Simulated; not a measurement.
# Charge states of Zn_K in KI

Zn on a K site (Zn_K) in KI (Fm3̄m), in a supercell of 54 atoms, by PBEsol. Formation energies are given with chemical potentials of the pure elements. For K that is the K-rich limit. Other conditions shift all charge states alike, by an amount that depends on the compounds of Zn too. Each straight piece belongs to one charge state, whose charge is the slope; dots mark the transition levels.

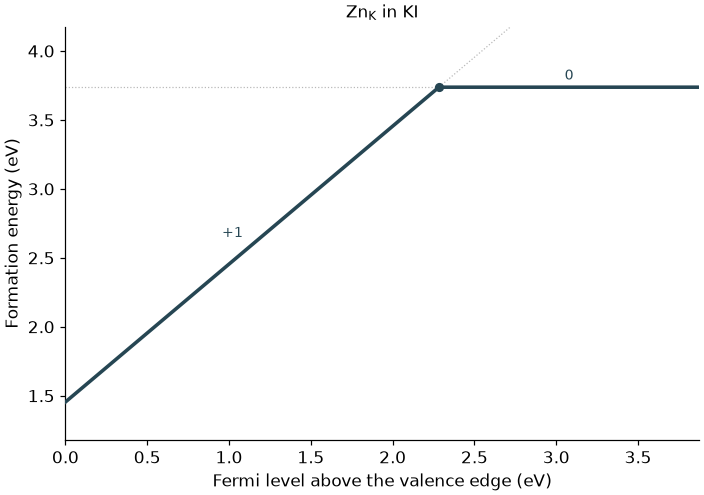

**Which charge state is the lowest with the Fermi level 0.8 eV above the valence edge, and what does the defect cost there?** +1, at 2.25 eV.

**Where is the level ε(+1/0)?** 2.28 eV above the valence edge, which is 1.59 eV below the conduction edge.

**Does it act as a donor or an acceptor when the Fermi level is in the middle of the gap?** As a donor: it is positively charged.

Charge states from +1 to 0 were run. The corrections for finite cell size reach 0.22 eV. The gap of 3.88 eV is that of PBEsol, which is as a rule too small; with a hybrid functional levels can move by an eV or more too. Zn is taken from the pure element. If one of its compounds is more stable under these conditions, the defect costs more, by the same amount in every charge state.

Values given without a source come from calculations.

Wall times in the study that this comes from, which may hold more runs than are used here, all on 4 threads of Arm Neoverse V2, shared host:

| run | level | formula | atoms | charge | k-mesh | cutoff | runs | wall time |
| --- | --- | --- | --- | --- | --- | --- | --- | --- |
| relaxation of atoms | PBEsol, spin-polarised | K26ZnI27 | 54 | 0 | 1×1×1 | 420 eV | 1 | 6.9 min |
| relaxation of atoms | PBEsol | K26ZnI27 | 54 | +1 | 1×1×1 | 420 eV | 1 | 4.1 min |
| SCF | PBEsol | KI | 54 | 0 | 1×1×1 | 420 eV | 1 | 40 s |
| SCF and bands | PBEsol | KI | 2 | 0 | 7×7×7 | 420 eV | 2 | 1 to 1.1 s each |
| SCF and fields at the nuclei, from a saved state | PBEsol, spin-polarised | K26ZnI27 | 54 | 0 | 2×2×2 | 420 eV | 1 | 12 min |
| SCF, from a saved state | PBEsol | K26ZnI27 | 54 | +1 | 2×2×2 | 420 eV | 1 | 5.7 min |
| SCF, from a saved state | PBEsol, spin-polarised | K26ZnI27 | 54 | 0 | 2×2×2 | 420 eV | 1 | 12 min |
| SCF | PBEsol | KI | 54 | 0 | 2×2×2 | 420 eV | 1 | 92 s |
| place-levels (post-processing) | PBEsol | K26ZnI27 | 54 | 0 | – | – | 1 | 0.22 s |

Each time is that of one step. Some steps read the files of earlier runs, which need not all be listed here.
